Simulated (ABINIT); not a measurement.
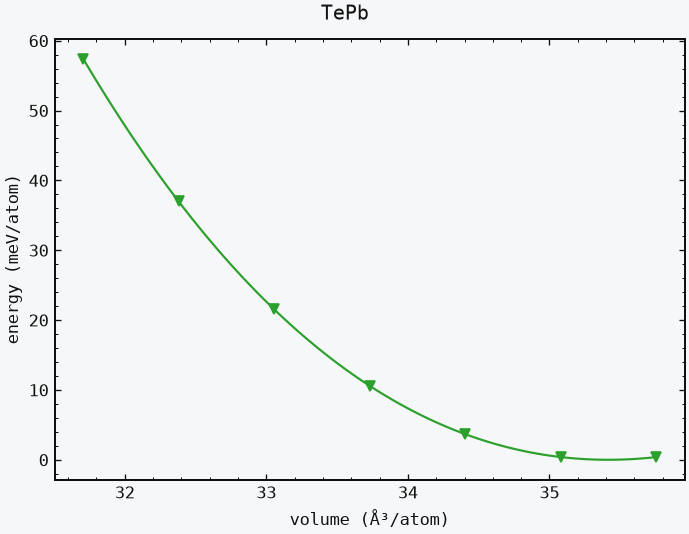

The figure shows the energy against volume for TePb, space group Fm-3m (No. 225).

Cell as given: a = 4.569 Å, b = 4.569 Å, c = 4.569 Å, α = 60.00°, β = 60.00°, γ = 60.00°; 2 atoms.

Method: plane-wave DFT, no spin polarisation; energies at scaled volumes of the given cell, shape and fractions fixed, counted from the fit's minimum, third-order Birch-Murnaghan fit (ABINIT 10.8.3). Level: PBE.

- k mesh: 7×7×7
- occupations: Fermi–Dirac
- smearing width: 0.05 eV
- potentials: JTH PAW PBE v2.0
- wave cutoff: 517 eV
- program settings: ecut fine grid 1034.03 eV

The numbers behind the figure:

```tsv
volume (Å³/atom)	energy (meV/atom)
31.71	57.40
32.38	36.99
33.05	21.54
33.73	10.58
34.40	3.63
35.08	0.46
35.75	0.36
```

Keep in mind: cutoff too low for stress; pressures at fixed basis lie under the slope of the energies; spin-orbit coupling left out, heavy elements; the cutoff is too low for a sound stress, which is left out.

The PBE equation of state behind this (2 atoms in its input) needed 1.7 min on one thread of Arm Neoverse V2. The command was `abinit run.abi > log 2>&1`. The host was shared, so the time is rough.
